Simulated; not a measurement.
# Cs₂MgCl₄ seen along its three axes

Cs₂MgCl₄, orthorhombic, space group Pnma (No. 62), with a = 9.908 Å, b = 7.651 Å and c = 13.809 Å. Cell and atoms were relaxed with PBE.

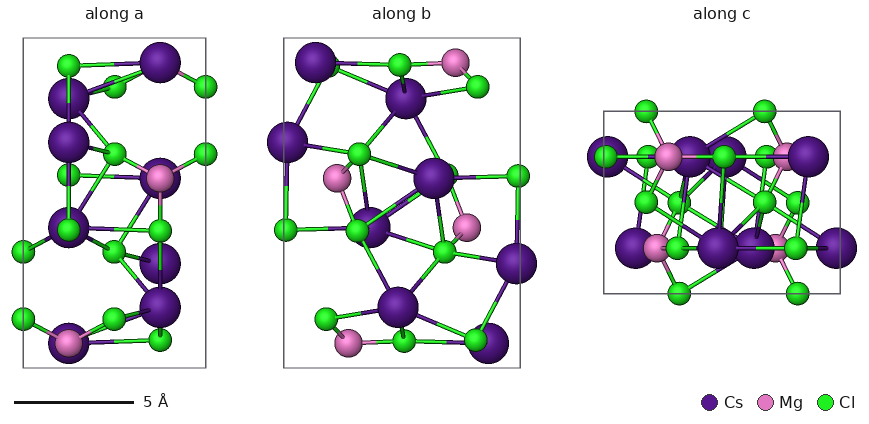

All three outlines are rectangles: b and c (7.65 by 13.81 Å) down a, a and c (9.91 by 13.81 Å) down b and a and b (9.91 by 7.65 Å) down c.

The run says nothing on whether this crystal structure is the stable one.

Run time: 3.4 min on 4 threads of Arm Neoverse V2, shared host (cell relaxation, PBE, Cs2MgCl4, 28 atoms, k-mesh 3×4×2, cutoff 420 eV).
